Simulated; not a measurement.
# Field-gradient calculation, with input and output: Bi₂Te₃

- system: Bi₂Te₃ (5 atoms in the cell)
- method: DFT, PBE, plane waves, PAW, no spin polarisation

The structure derives from an entry of the Crystallography Open Database.

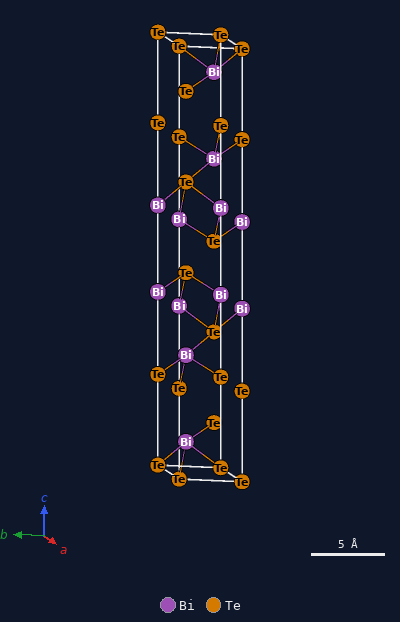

The input geometry (ball-and-stick view of the cell 3 times as large as that of the calculation, set on its symmetry axes, seen at an oblique angle). Near neighbours in the crystal (not all of them lie inside the picture): Bi has 6 Te at 3.07 to 3.25 Å; Te has 6 Bi at 3.25 Å; Te has 3 Bi at 3.07 Å.

Results in brief:

- outcome: converged
- space group (tolerance 0.01 Å): R-3m (166)
- electrons treated: 78
- free energy: −45734.1086 eV
- Fermi energy: 9.464 eV
- pressure: 1.90 GPa
- field gradient V_zz (10²¹ V/m²): Bi 3.03, Bi 3.03, Te 9.93, Te 0.31, Te 0.31
- largest force (length of the vector): 0.050 eV/Å
- hardware: 1 thread of Intel Xeon @ 2.50GHz (Skylake/Cascade Lake), 64 GiB of memory available, shared host
- wall time: 1.9 min
- peak memory: 1.2 GiB

Notes:

Settings chosen away from the usual ones: scf.initial_density.chi_scale = 0.1, scf.occupations.method = "methfessel_paxton", scf.occupations.width = 0.05. Warnings of the run: the field gradients leave out spin–orbit coupling. Spin–orbit coupling is left out, which matters for Bi.

Input file:
```yaml
crystal:
  lattice:
    - [2.193, 1.2661291403, 10.1656666667]
    - [-2.193, 1.2661291403, 10.1656666667]
    - [0.0, -2.5322582807, 10.1656666667]
  atoms:
    - { symbol: Bi, position: [0.4, 0.4, 0.4] }
    - { symbol: Bi, position: [0.6, 0.6, 0.6] }
    - { symbol: Te, position: [0.0, 0.0, 0.0] }
    - { symbol: Te, position: [0.2095, 0.2095, 0.2095] }
    - { symbol: Te, position: [0.7905, 0.7905, 0.7905] }
kpoints:
  mp_grid: { grid: [12, 12, 12] }
scf:
  occupations: { method: methfessel_paxton, width: 0.05 }
  initial_density: { chi_scale: 0.1 }
hamiltonian:
  xc: pbe
  pseudopotentials: { kind: paw }
output:
  forces: true
  stress: true
  populations: true
  efg: { quadrupole_moments_barn: { Bi: -0.516 }, contact_densities: true }
```

Launch command:
```bash
dft run input.yaml --threads 1 --pin off --max-ram 3072MiB --backend cpu --events-out ev --progress --plain --runs-dir out
```

Output:
```
basis.fft_grid_basis auto: the FFT boxes are laid along the combinations [[1, 0, -1], [0, 1, -1], [0, 0, 1]] of the cell's own vectors, 4.386, 4.386 and 10.476 Å long. The dense box has 30×30×72 points. Along the cell's own vectors, as sized, it would have 72×72×72, 5.76 times as many. Of the 12 symmetry operations that the crystal satisfies within crystal.symmetry.tolerance (time reversal apart; of a slab, those that keep its plane) the dense box along the cell's own vectors carries 12, and the one as laid loses 8 of those. basis.fft_grid_basis: typed keeps the cell's own vectors: state it where this run's energies or levels are differenced outside the engine with another run's, or held beside a run that keeps those vectors.
Te, Bi: output.efg is read without spin–orbit coupling, which moves field gradients at and beside such atoms by some per cent and up to a factor of two; PAW files take it under magnetization.noncollinear and magnetization.spin_orbit
Engine: dft, x86_64-unknown-linux-gnu
Pseudopotentials: kind: paw
Pseudopotential: Bi, paw, valence charge 15, recommended cutoff 420 eV (normal), Bi.paw
Pseudopotential: Te, paw, valence charge 16, recommended cutoff 420 eV (normal), Te.paw
Functional definition: PBE
  parameter kappa = 0.804
  parameter beta = 0.06672455060314922
  exchange = pbe_x(kappa = kappa, mu = beta*pi^2/3)
  correlation = pbe_c(beta = beta)
Crystal: 5 atoms, lattice volume = 169.357 Å³
Basis set: ecut = 420 eV, 3345 PW (Γ), FFT grids on a1−a3, a2−a3, a3, exchange–correlation on 60×60×144 points (8 copies of the dense FFT grid, shifted against one another)
Bands: 47, of which v1, the nominal top of the filled ones, is band 39 counted from 1 (38 counted from 0)
Symmetry: 12 space group operations
Space group: R-3m (ITA 166), of the structure as read, at distance tolerance 5.5e-5 Å
k-points: 189 of 1728
Non-local potential: Bi, projectors of the file, l = 0: 2, l = 1: 2, l = 2: 2, l = 3: 2
Non-local potential: Te, projectors of the file, l = 0: 2, l = 1: 2, l = 2: 2, l = 3: 2
PAW form: soft (Blöchl's): semilocal exchange-correlation on the pseudo side does not see the compensation charge
PAW one-centre angular grid: Bi, 590 points (default); XC on 64 Gauss nodes
PAW one-centre angular grid: Te, 590 points (default); XC on 64 Gauss nodes
Initial density: superposition of atomic densities (chi_scale 0.1, normalization cell, long waves kept (reshape's long-wave potential 0.06 eV rms))
Initial wavefunctions: pseudopotential atomic-orbital guess
Functional: x = pbe(κ = 0.804, μ = 0.2195149727645171), c = pbe(β = 0.06672455060314922)
SCF iter   1: F=—  HF=-45734.223555 eV  |F-HF|=—  |Δ(HF+E_count)|=         —  Δρ=1.56e-2  dr2=6.52e-1  ethr=3.10e-3  ⟨swp⟩=9.7  Hψ=39158  notcnv=0  defer=9
preconditioner: auto → Resta (q_TF=auto, 2.398 Å⁻¹)  ε∞=4.2  [insulator: Δε(μ)=0.344 eV  Ē_g=8.467 eV  σ=0.050 eV  W_gap=1.00  n_scr=42 (ndim 8)  ℏωp=15.1 eV  f_vac=0.006  D(μ)=-0.00/eV (n_scr^D=0)  ε∞_Penn≈4.2]
SCF iter   2: F=—  HF=-45734.149026 eV  |F-HF|=—  |Δ(HF+E_count)|=   7.45e-2  S|Δr|=    0.00e0  Δρ=9.79e-3  dr2=2.58e-1  ethr=8.36e-4  ⟨swp⟩=2.0  Hψ=11532  notcnv=0  defer=271
SCF iter   3: F=—  HF=-45734.107849 eV  |F-HF|=—  |Δ(HF+E_count)|=   4.12e-2  S|Δr|=    0.00e0  Δρ=9.51e-4  dr2=1.19e-3  ethr=3.31e-4  ⟨swp⟩=3.0  Hψ=12906  notcnv=0  defer=327
SCF iter   4: F=—  HF=-45734.108382 eV  |F-HF|=—  |Δ(HF+E_count)|=   5.33e-4  S|Δr|=    0.00e0  Δρ=3.38e-4  dr2=2.01e-4  ethr=1.52e-6  ⟨swp⟩=3.1  Hψ=18966  notcnv=0  defer=327
SCF iter   5: F=—  HF=-45734.108572 eV  |F-HF|=—  |Δ(HF+E_count)|=   1.91e-4  S|Δr|=    0.00e0  Δρ=1.08e-4  dr2=3.40e-5  ethr=2.57e-7  ⟨swp⟩=2.0  Hψ=11194  notcnv=0  defer=327
SCF iter   6: F=—  HF=-45734.108620 eV  |F-HF|=—  |Δ(HF+E_count)|=   4.77e-5  S|Δr|=    0.00e0  Δρ=2.62e-5  dr2=2.00e-6  ethr=4.36e-8  ⟨swp⟩=2.0  Hψ=11401  notcnv=0  defer=327
SCF iter   7: F=—  HF=-45734.108622 eV  |F-HF|=—  |Δ(HF+E_count)|=   2.54e-6  S|Δr|=    0.00e0  Δρ=6.54e-6  dr2=1.80e-7  ethr=2.57e-9  ⟨swp⟩=2.8  Hψ=15153  notcnv=0  defer=327
SCF iter   8: F=-45734.108622 eV  HF=-45734.108622 eV  |F-HF|=1.02e-8  |Δ(HF+E_count)|=   1.67e-7  S|Δr|=    0.00e0  Δρ=2.16e-6  dr2=1.13e-8  ethr=1.28e-10  ⟨swp⟩=12.0  Hψ=40639  notcnv=0
SCF 1 converged in 8 iterations: F = -45734.108622 eV  dr2 = 1.13e-8
  greatest PAW one-centre occupation: 0.998 electrons in one spin orbital (limit 2), on the Te atom at site 4 (counted from 0), in its partial waves of l = 2
SCF converged after 8 iterations
Stability not checked: this state was not tested for a lower state beside it, because cold or Methfessel-Paxton smearing, or corrected tetrahedra, fill the levels in a way that the test cannot read (fill_not_monotonic; see scf.lower_state_search)
Free energy (F): -45734.108622 eV
Harris-Foulkes:  -45734.108622 eV  (|F-HF|=1.02e-8)
Internal energy: -45734.108622 eV  (E = F + TS)
E sigma→0 (E₀):  -45734.108622 eV
Entropy (-TS):   0.000000 eV (0.000 meV/atom)
Fermi energy:    9.464356 eV
Step filling:    the computed levels leave a gap of 0.2885 eV = 5.8 smearing widths at the electron count; against every level under it full and every level over it empty, smearing changes F+E_penalty+E_count by +3.56e-6 meV and its σ→0 estimate by -1.20e-5 meV
--- Per-component energies (eV) ---
  E_band       = -991.189547
  E_kinetic    = 1144.367246
  E_local      = -6864.312898  (includes V_loc(G=0)·N_el)
  E_nonlocal   = 191.558429
  E_hartree    = 3425.249624
  E_xc         = -676.536094
  E_vxc        = -601.966331  (∫ρ·V_xc dr)
  E_paw        = -35312.409796  (= ΣΔE_a)
  E_vpaw       = -1711.329056  (= ΣTr[D̂ρ^β])
  E_aug_tail   = -0.001460  (compensation charges beyond the density's cutoff)
  E_ewald      = -7642.023672
  E_smearing   = 0.000000  (= −TS)
  E_closure    = 0.000000  (closes the sum)
  Σ components = -45734.108622   (vs F -45734.108622, Δ=0.00e0)
--- Forces (eV/Å), atoms counted from 1 ---
  atom   1  Bi     0.00000000    -0.00000000     0.03650034
  atom   2  Bi     0.00000000     0.00000000    -0.03650034
  atom   3  Te     0.00000000     0.00000000    -0.00000000
  atom   4  Te     0.00000000    -0.00000000     0.04986417
  atom   5  Te    -0.00000000     0.00000000    -0.04986417
  max |Σ_I F_I| component: 2.89e-19 eV/Å
--- Stress (GPa, compression-positive) ---
        1.961938       0.000000      -0.000000
        0.000000       1.961938       0.000000
       -0.000000       0.000000       1.786892
  P = ⅓ Tr σ = 1.9036 GPa (19.036 kbar)
--- PAW observables at the nuclei: V_zz in 10²¹ V/m², potentials from the cell's mean, atoms counted from 1 ---
  atom   1  Bi V_zz =    +3.033510   η = 0.0000   by run symmetry: allowed   C_q = -37.8486 MHz
            electrostatic potential = -17828.960845 V   contact ρ = 17906604.079385 e/Å³
  atom   2  Bi V_zz =    +3.033510   η = 0.0000   by run symmetry: allowed   C_q = -37.8486 MHz
            electrostatic potential = -17828.960845 V   contact ρ = 17906604.079385 e/Å³
  atom   3  Te V_zz =    +9.930584   η = 0.0000   by run symmetry: allowed
            electrostatic potential = -8649.150241 V   contact ρ = 1468741.701930 e/Å³
  atom   4  Te V_zz =    +0.309373   η = 0.0000   by run symmetry: allowed
            electrostatic potential = -8648.966442 V   contact ρ = 1468759.147483 e/Å³
  atom   5  Te V_zz =    +0.309373   η = 0.0000   by run symmetry: allowed
            electrostatic potential = -8648.966442 V   contact ρ = 1468759.147483 e/Å³
--- Band table (eV; the first three rows and the last of 189) ---
  k-point 0: bands = ["-27.3921", "-27.3921", "-27.3866", "-27.3858", "-27.3858", "-27.3847", "-27.3835", "-27.3835", "-27.3835", "-27.3835", "-27.2405", "-27.2340", "-27.2340", "-27.2036", "-27.2036", "-13.8986", "-13.8986", "-13.8968", "-13.8968", "-13.8912", "-13.8899", "-13.8866", "-13.8866", "-13.8852", "-13.8852", "-4.0178", "-3.2894", "-2.0938", "0.3998", "0.8570", "6.9998", "7.2298", "7.5807", "7.5807", "7.6111", "7.6111", "8.4475", "8.4475", "9.3201", "9.6086", "9.9694", "9.9694", "11.2878", "11.4264", "11.4264", "14.1475", "14.6656"]
  k-point 1: bands = ["-27.3921", "-27.3920", "-27.3865", "-27.3859", "-27.3857", "-27.3849", "-27.3837", "-27.3836", "-27.3833", "-27.3833", "-27.2405", "-27.2340", "-27.2340", "-27.2036", "-27.2035", "-13.8991", "-13.8978", "-13.8973", "-13.8961", "-13.8907", "-13.8894", "-13.8870", "-13.8866", "-13.8855", "-13.8851", "-3.9568", "-3.2375", "-2.0503", "0.3481", "0.8048", "6.5738", "6.7365", "7.2439", "7.6831", "7.8311", "7.8673", "8.2258", "8.2325", "8.7321", "10.1620", "10.3012", "10.6683", "11.1723", "11.3680", "11.3995", "14.0350", "14.3186"]
  k-point 2: bands = ["-27.3920", "-27.3918", "-27.3863", "-27.3859", "-27.3854", "-27.3852", "-27.3838", "-27.3837", "-27.3831", "-27.3831", "-27.2404", "-27.2341", "-27.2340", "-27.2036", "-27.2033", "-13.9009", "-13.8989", "-13.8961", "-13.8943", "-13.8897", "-13.8884", "-13.8874", "-13.8862", "-13.8860", "-13.8845", "-3.7752", "-3.0860", "-1.9247", "0.1707", "0.6509", "6.0462", "6.1058", "6.7403", "6.8874", "7.5488", "7.8747", "8.2290", "8.3345", "8.7674", "10.4832", "10.6862", "10.8203", "11.3404", "11.3428", "12.2197", "13.4638", "14.3371"]
  k-point 188: bands = ["-27.3921", "-27.3921", "-27.3866", "-27.3858", "-27.3858", "-27.3847", "-27.3835", "-27.3835", "-27.3835", "-27.3835", "-27.2405", "-27.2340", "-27.2340", "-27.2036", "-27.2036", "-13.8986", "-13.8986", "-13.8968", "-13.8968", "-13.8911", "-13.8900", "-13.8866", "-13.8866", "-13.8852", "-13.8852", "-3.8715", "-3.6018", "-1.6009", "-0.4662", "1.4798", "6.4864", "7.4617", "7.4617", "7.7646", "7.9057", "7.9057", "8.1556", "8.1556", "8.8756", "10.1626", "10.4514", "10.4514", "10.9612", "10.9612", "11.0314", "13.9911", "14.8843"]
--- Löwdin populations: 5 sites ---
  site symbol       q [e]
     0     Bi     14.6463
     1     Bi     14.6463
     2     Te     16.2833
     3     Te     16.1233
     4     Te     16.1233
  spilling = 0.002275 (of n_electrons = 78.000000)
```

File populations.tsv:
```
# site	symbol	l	j	q
# orbitals = lowdin
# n_electrons = 78.000000
# spilling = 0.002275
0	Bi	0_6S	-	1.965927
0	Bi	1_6P	-	2.681557
0	Bi	2_5D	-	9.998811
1	Bi	0_6S	-	1.965927
1	Bi	1_6P	-	2.681557
1	Bi	2_5D	-	9.998811
2	Te	0_5S	-	1.867258
2	Te	1_5P	-	4.417194
2	Te	2_4D	-	9.998867
3	Te	0_5S	-	1.900824
3	Te	1_5P	-	4.223459
3	Te	2_4D	-	9.999035
4	Te	0_5S	-	1.900824
4	Te	1_5P	-	4.223459
4	Te	2_4D	-	9.999035
```
